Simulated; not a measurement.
Single-point calculation, with input and output: Hf2S

- system: Hf2S (P6₃/mmc, 6 atoms in the cell)
- method: DFT r2SCAN, scalar-relativistic, plane waves, PAW, no spin polarisation

The structure derives from a Materials Project entry.

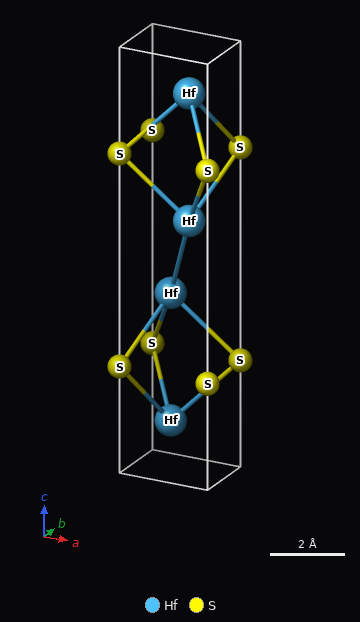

The structure (ball-and-stick view of the cell of the calculation, seen slightly off an axis). An atom can appear more than once, as a periodic image.

### Input
```yaml
crystal:
  lattice:
    - [3.3814293755, 0.0, 0.0]
    - [-1.6907146878, 2.9284037403, 0.0]
    - [0.0, 0.0, 11.7409506909]
  atoms:
    - { symbol: Hf, position: [0.6666666667, 0.3333333333, 0.8997311381] }
    - { symbol: Hf, position: [0.3333333333, 0.6666666667, 0.3997311381] }
    - { symbol: Hf, position: [0.6666666667, 0.3333333333, 0.6002688619] }
    - { symbol: Hf, position: [0.3333333333, 0.6666666667, 0.1002688619] }
    - { symbol: S, position: [0.0, 0.0, 0.75] }
    - { symbol: S, position: [0.0, 0.0, 0.25] }
basis:
  ecutwfc: 500
kpoints:
  mp_grid: { grid: [12, 12, 4] }
hamiltonian:
  xc: r2scan
scf:
  occupations: { method: gaussian, width: 0.15 }
output:
  forces: true
  stress: true
  eigenvalues: true
  write_density: true
  write_potential: true
  elf: true
  volumetric_format: npy
```

Launch command:
```bash
dft run input.yaml --threads 2 --pin off --max-ram 5120MiB --backend cpu --events-out ev --progress --plain --runs-dir out
```

### What the program printed
```
Engine: dft, x86_64-unknown-linux-gnu
Pseudopotentials: kind: paw
Pseudopotential: Hf, paw, valence charge 26, recommended cutoff 500 eV (meta_gga), Hf.paw
Pseudopotential: S, paw, valence charge 6, recommended cutoff 500 eV (meta_gga), S.paw
Functional definition: r2SCAN
  parameter k0 = 0.174
  parameter k1 = 0.065
  parameter a1 = 4.9479
  exchange = r2scan_x(k0 = k0, k1 = k1, a1 = a1)
  correlation = r2scan_c
Crystal: 6 atoms, lattice volume = 116.261 Å³
Basis set: ecut = 500 eV, 2935 PW (Γ), exchange–correlation on 100×100×360 points (64 copies of the dense FFT grid, shifted against one another)
Bands: 70, of which v1, the nominal top of the filled ones, is band 58 counted from 1 (57 counted from 0)
Symmetry: 24 space group operations
Space group: P63/mmc (ITA 194), of the structure as read, at distance tolerance 4.9e-5 Å
k-points: 57 of 576
Non-local potential: Hf, projectors of the file, l = 0: 3, l = 1: 2, l = 2: 2, l = 3: 3
Non-local potential: S, projectors of the file, l = 0: 2, l = 1: 2, l = 2: 2
PAW form: soft (Blöchl's): semilocal exchange-correlation on the pseudo side does not see the compensation charge
PAW frozen core: Hf, regenerated for the run's functional (the file was generated under x = pbe(κ = 0.804, μ = 0.2195149727645171), c = pbe(β = 0.06672455060314922))
PAW frozen core: S, regenerated for the run's functional (the file was generated under x = pbe(κ = 0.804, μ = 0.2195149727645171), c = pbe(β = 0.06672455060314922))
PAW one-centre angular grid: Hf, 974 points (default); XC on 160 Gauss nodes
PAW one-centre angular grid: S, 302 points (default); XC on 160 Gauss nodes
Initial density: superposition of atomic densities (neutral atoms: chi_scale 0, normalization atom), corrected by the library's trained network
Initial wavefunctions: pseudopotential atomic-orbital guess
Functional: x = r2scan, c = r2scan; τ floored in thin density (d = 2e-4 eV/Å³)
SCF iter   1: F=—  HF=-64750.823760 eV  |F-HF|=—  |Δ(HF+E_count)|=         —  Δρ=9.02e-3  dr2=1.10e-1  dr2_τ=1.14e-1  ethr=1.77e-3  ⟨swp⟩=5.0  Hψ=12906  notcnv=0
preconditioner: auto → Kerker (q_TF=auto, 2.727 Å⁻¹)  [metal: Δε(μ)=0.002 eV  Ē_g=17.993 eV  σ=0.150 eV  W_gap=0.01  n_scr=52 (ndim 8)  ℏωp=35.8 eV  f_vac=0.000  D(μ)=2.51/eV (n_scr^D=6)]
SCF iter   2: F=—  HF=-64750.909898 eV  |F-HF|=—  |Δ(HF+E_count)|=   8.61e-2  Δρ=5.29e-3  dr2=4.83e-2  dr2_τ=4.23e-3  ethr=9.49e-5  ⟨swp⟩=2.0  Hψ=8294  notcnv=0  defer=159
SCF iter   3: F=—  HF=-64750.908523 eV  |F-HF|=—  |Δ(HF+E_count)|=   1.37e-3  Δρ=4.01e-3  dr2=3.28e-2  dr2_τ=6.96e-4  ethr=4.16e-5  ⟨swp⟩=2.0  Hψ=5325  notcnv=0  defer=159
SCF iter   4: F=—  HF=-64750.909396 eV  |F-HF|=—  |Δ(HF+E_count)|=   8.72e-4  Δρ=9.34e-4  dr2=4.49e-3  dr2_τ=8.84e-5  ethr=2.83e-5  ⟨swp⟩=2.0  Hψ=6124  notcnv=0  defer=159
SCF iter   5: F=—  HF=-64750.909026 eV  |F-HF|=—  |Δ(HF+E_count)|=   3.70e-4  Δρ=3.59e-4  dr2=6.72e-4  dr2_τ=7.31e-6  ethr=3.87e-6  ⟨swp⟩=2.0  Hψ=4391  notcnv=0  defer=159
SCF iter   6: F=—  HF=-64750.908961 eV  |F-HF|=—  |Δ(HF+E_count)|=   6.45e-5  Δρ=9.86e-5  dr2=1.90e-5  dr2_τ=3.59e-7  ethr=5.80e-7  ⟨swp⟩=2.0  Hψ=6129  notcnv=0  defer=159
SCF iter   7: F=—  HF=-64750.908951 eV  |F-HF|=—  |Δ(HF+E_count)|=   1.06e-5  Δρ=2.93e-5  dr2=1.22e-6  dr2_τ=2.82e-8  ethr=1.63e-8  ⟨swp⟩=2.0  Hψ=6817  notcnv=0  defer=162
SCF iter   8: F=-64750.908951 eV  HF=-64750.908951 eV  |F-HF|=1.40e-8  |Δ(HF+E_count)|=   7.83e-7  Δρ=8.29e-6  dr2=9.85e-8  dr2_τ=3.96e-9  ethr=8.62e-11  ⟨swp⟩=11.4  Hψ=31522  notcnv=0
SCF 1 converged in 8 iterations: F = -64750.908951 eV  dr2 = 9.85e-8
  greatest PAW one-centre occupation: 0.998 electrons in one spin orbital (limit 2), on the Hf atom at site 3 (counted from 0), in its partial waves of l = 3
```

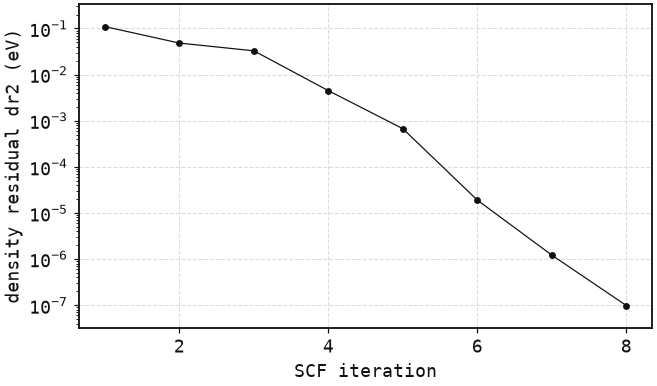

Convergence of the self-consistent field: density residual dr2 against the SCF iteration. The residual falls at every step.

```
SCF converged after 8 iterations
Free energy (F): -64750.908951 eV
Harris-Foulkes:  -64750.908951 eV  (|F-HF|=1.40e-8)
Internal energy: -64750.881028 eV  (E = F + TS)
E sigma→0 (E₀):  -64750.894990 eV
Entropy (-TS):   -0.027923 eV (-4.654 meV/atom)
Fermi energy:    18.465294 eV
--- Per-component energies (eV) ---
  E_band       = -6.050193
  E_kinetic    = 1912.250418
  E_local      = -22328.778856  (includes V_loc(G=0)·N_el)
  E_nonlocal   = -4939.686494
  E_hartree    = 10484.793874
  E_xc         = -1319.257672
  E_vxc        = -1364.410774  (∫ρ·V_xc dr)
  E_paw        = -29025.434989  (= ΣΔE_a)
  E_vpaw       = 5679.038190  (= ΣTr[D̂ρ^β])
  E_aug_tail   = -0.000002  (compensation charges beyond the density's cutoff)
  E_vtau       = 65.929539  (kinetic-family band-sum trace: ∫τ·v_τ [+ j·A + Jᵃ·Aᵃ] dr)
  E_ewald      = -19535.833861
  E_core_change = 1.066554  (= ΣΔE_core)
  E_smearing   = -0.027923  (= −TS)
  E_closure    = 0.000000  (closes the sum)
  Σ components = -64750.908951   (vs F -64750.908951, Δ=0.00e0)
--- Forces (eV/Å), atoms counted from 1 ---
  atom   1  Hf    -0.00000000     0.00000000     0.00145238
  atom   2  Hf     0.00000000    -0.00000000     0.00145238
  atom   3  Hf    -0.00000000     0.00000000    -0.00145238
  atom   4  Hf     0.00000000    -0.00000000    -0.00145238
  atom   5  S     -0.00000000     0.00000000     0.00000000
  atom   6  S      0.00000000    -0.00000000     0.00000000
  max |Σ_I F_I| component: 2.31e-17 eV/Å
--- Stress (GPa, compression-positive) ---
       -0.038125       0.000000       0.000000
        0.000000      -0.038125       0.000000
        0.000000       0.000000       0.120117
  P = ⅓ Tr σ = 0.0146 GPa (0.146 kbar)
--- Band table (eV; the first three rows and the last of 57) ---
  k-point 0: bands = ["-45.7366", "-45.7336", "-45.6872", "-45.6841", "-14.1217", "-14.0053", "-13.6583", "-13.5890", "-13.5890", "-13.5797", "-13.5797", "-13.5309", "-13.4873", "-13.4873", "-13.4778", "-13.4778", "2.1112", "2.2291", "5.8246", "5.8306", "5.8306", "5.8365", "5.8436", "5.8436", "5.8443", "5.8443", "5.8500", "5.8500", "5.8534", "5.8560", "5.8631", "5.8730", "5.8749", "5.8749", "5.8756", "5.8770", "5.8782", "5.8782", "5.8838", "5.8838", "5.8894", "5.8894", "5.9166", "5.9166", "5.9205", "5.9206", "10.0869", "11.0581", "13.4933", "14.6025", "14.6025", "14.7830", "14.7830", "15.2071", "16.4999", "18.1168", "18.4445", "18.8680", "18.8680", "18.9722", "18.9722", "19.2714", "19.2714", "20.4522", "20.4522", "21.0764", "21.2500", "21.2500", "21.8109", "21.8109"]
  k-point 1: bands = ["-45.7362", "-45.7340", "-45.6867", "-45.6845", "-14.1080", "-14.0271", "-13.6349", "-13.5877", "-13.5877", "-13.5812", "-13.5812", "-13.5462", "-13.4858", "-13.4858", "-13.4791", "-13.4791", "2.1280", "2.2114", "5.8257", "5.8320", "5.8320", "5.8338", "5.8405", "5.8405", "5.8458", "5.8458", "5.8492", "5.8492", "5.8542", "5.8573", "5.8628", "5.8704", "5.8769", "5.8773", "5.8773", "5.8782", "5.8790", "5.8790", "5.8834", "5.8834", "5.8879", "5.8879", "5.9166", "5.9166", "5.9205", "5.9205", "10.1966", "10.8644", "13.7669", "14.6274", "14.6274", "14.7548", "14.7548", "14.9391", "16.6728", "17.5949", "18.8117", "18.8117", "18.9108", "18.9108", "19.0669", "19.5251", "19.5251", "20.5161", "20.5161", "20.6288", "20.9348", "20.9348", "21.5864", "21.5864"]
  k-point 2: bands = ["-45.7352", "-45.7352", "-45.6856", "-45.6856", "-14.0712", "-14.0712", "-13.5869", "-13.5869", "-13.5846", "-13.5846", "-13.5846", "-13.5846", "-13.4823", "-13.4823", "-13.4823", "-13.4823", "2.1693", "2.1693", "5.8290", "5.8290", "5.8358", "5.8358", "5.8358", "5.8358", "5.8475", "5.8475", "5.8475", "5.8475", "5.8563", "5.8563", "5.8659", "5.8659", "5.8784", "5.8784", "5.8801", "5.8801", "5.8801", "5.8801", "5.8842", "5.8842", "5.8842", "5.8842", "5.9166", "5.9166", "5.9205", "5.9205", "10.4937", "10.4937", "14.3576", "14.3576", "14.6895", "14.6895", "14.6895", "14.6895", "17.0653", "17.0653", "18.8187", "18.8187", "18.8187", "18.8187", "19.8694", "19.8694", "20.0561", "20.0561", "20.0561", "20.0561", "21.1452", "21.1452", "21.1452", "21.1452"]
  k-point 56: bands = ["-45.6911", "-45.6911", "-45.6883", "-45.6883", "-13.9510", "-13.9510", "-13.9145", "-13.9145", "-13.8878", "-13.8878", "-13.6908", "-13.6908", "-13.6195", "-13.6195", "-13.5755", "-13.5755", "3.4075", "3.4075", "5.8408", "5.8408", "5.8505", "5.8505", "5.8514", "5.8514", "5.8540", "5.8540", "5.8612", "5.8612", "5.8635", "5.8635", "5.8683", "5.8683", "5.8698", "5.8698", "5.8742", "5.8742", "5.8826", "5.8826", "5.8842", "5.8842", "5.9038", "5.9038", "5.9040", "5.9040", "5.9248", "5.9248", "11.5605", "11.5605", "11.7184", "11.7184", "12.4031", "12.4031", "16.5139", "16.5139", "16.9546", "16.9546", "17.3915", "17.3915", "18.6621", "18.6621", "20.7400", "20.7400", "21.3113", "21.3113", "21.7803", "21.7803", "22.5414", "22.5414", "22.6987", "22.6987"]
```

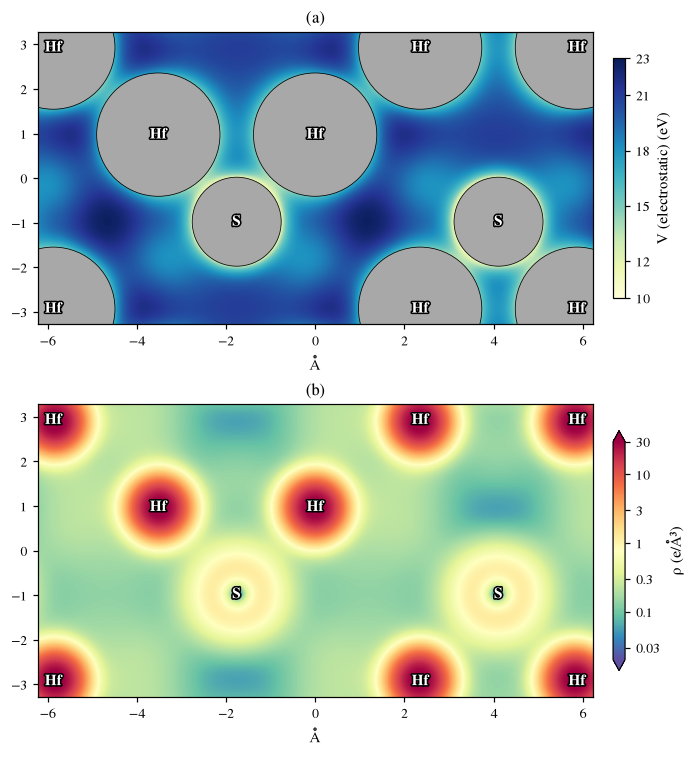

(a) electrostatic potential (local pseudopotential plus Hartree) felt by an electron; (b) valence electron density on the (110) plane of the conventional cell. Grey discs, where drawn, cover atomic cores. Hf–S (2.63 Å): ρ is about 0.35 e/Å³ halfway. Hf–Hf (3.06 Å): ρ is about 0.21 e/Å³ halfway. Away from the nuclei the density in this plane falls to 0.06 e/Å³ at its lowest. Outside the cores the potential energy rises away from the atoms and is highest about 2.3 Å from the nearest atoms; outside the discs it spans about 12 eV, and its zero is arbitrary. The fields are those of the smooth PAW valence density.

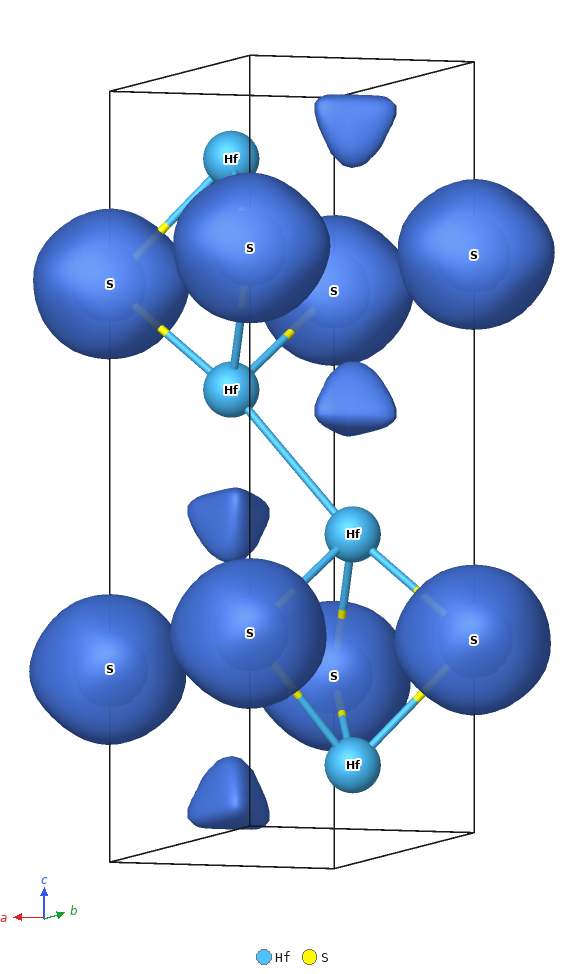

Isosurface of the ELF at 0.7 (blue), seen at an oblique angle. Only the valence region is drawn (cores and ρ < 0.01 e/Å³ removed). Sticks mark near contacts. The outline is the cell set on symmetry axes. Along the contacts the grid gives the following. Hf–S (2.63 Å): the ELF is about 0.30 at the midpoint (a polar contact without a shared pair, in a metal). Hf–Hf (3.06 Å): the ELF is about 0.25 at the midpoint (no localised pair between them).

### Key numbers

| quantity | value |
| --- | --- |
| outcome | converged |
| space group (tolerance 0.01 Å) | P6₃/mmc (194) |
| electrons treated | 116 |
| free energy | −64750.9090 eV |
| Fermi energy | 18.465 eV |
| gap on the k-point mesh | none (metallic) |
| pressure | 0.01 GPa |
| largest force (length of the vector) | 0.001 eV/Å |
| hardware | 2 threads of Oxide Virtual Turin-like (Zen 5), 32 GiB of memory available, shared host |
| wall time | 36 s (CPU time 70 s) |
| peak memory | 0.92 GiB |

### Notes

Spin–orbit coupling is left out, which matters for Hf.
